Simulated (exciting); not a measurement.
Consider ZnNi.

```
Zn Ni
1.0
     2.75418    0.00000    0.00000
     0.00000    2.75418    0.00000
     0.00000    0.00000    3.21400
Zn Ni
1 1
Direct
  0.50000 0.50000 0.50000
  0.00000 0.00000 0.00000
```

Space group P4/mmm; spin-polarised.

These are results of exciting Kohn-Sham DFT of a periodic cell, PBEsol (libxc) with D2, all-electron LAPW+lo, shipped species files in exciting sodium, not measurements.

Question: Predict the electron density and electron localisation function between the atoms.

Answer: Zn–Ni (2.52 Å): ρ is about 0.29 e/Å³ halfway; the ELF is about 0.20 at the midpoint (no shared electron pair shows on this line).

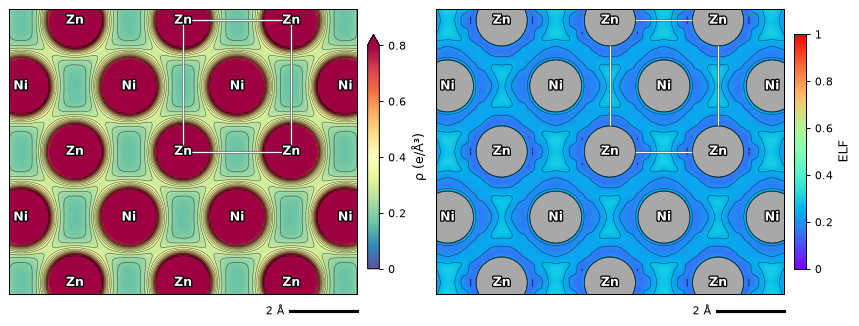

Computed electron density and electron localisation function on the (110) plane of the conventional cell, in this order. Grey discs cover the atomic cores in the ELF map. 

The calculation treats all electrons.

The exciting run behind this (2 atoms in its input) took 7.8 min (wall time) on one thread of Arm Neoverse N1. Command: `OMP_NUM_THREADS=1 exciting_smp`. The host was shared with other jobs, which can slow a run.
